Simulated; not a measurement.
# Li₂CuO₂: which moments are parallel?

Li₂CuO₂ (space group C2/m, No. 12). Collinear spins, PBEsol+U. Red arrows stand for moments up, blue ones for moments down; the arrows' direction in space is only a way to draw them. Other atoms are drawn small. Thin lines mark a cell that repeats in the calculation.

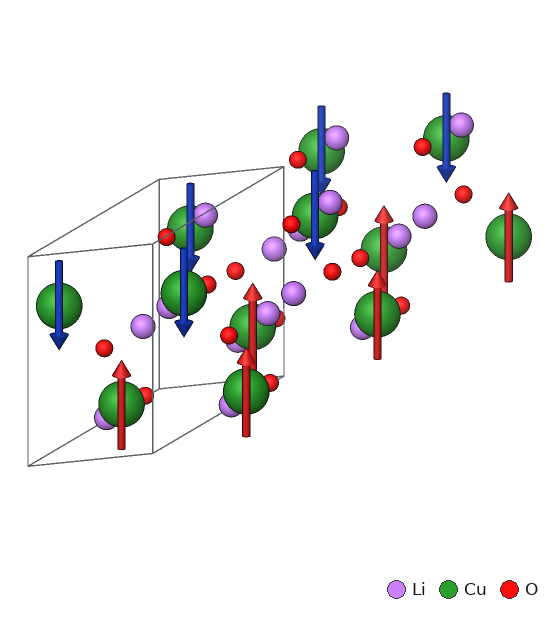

The Cu atoms carry 0.59 μB each, as the program attributes them to the atoms. Counted once each, as many moments point up as down, so the order is antiferromagnetic; the picture shows some atoms more than once. Seen from any one Cu atom, both Cu at 2.87 Å are antiparallel; of the 4 Cu at 3.55 Å, 2 are parallel and 2 antiparallel; both Cu at 5.29 Å are parallel. One run doesn't tell whether another order has a lower energy.

The run (SCF, PBEsol+U, spin-polarised, Li2CuO2, 10 atoms, k-mesh 12×6×6, cutoff 420 eV) took 22 s on 4 threads of Arm Neoverse V1, shared host.
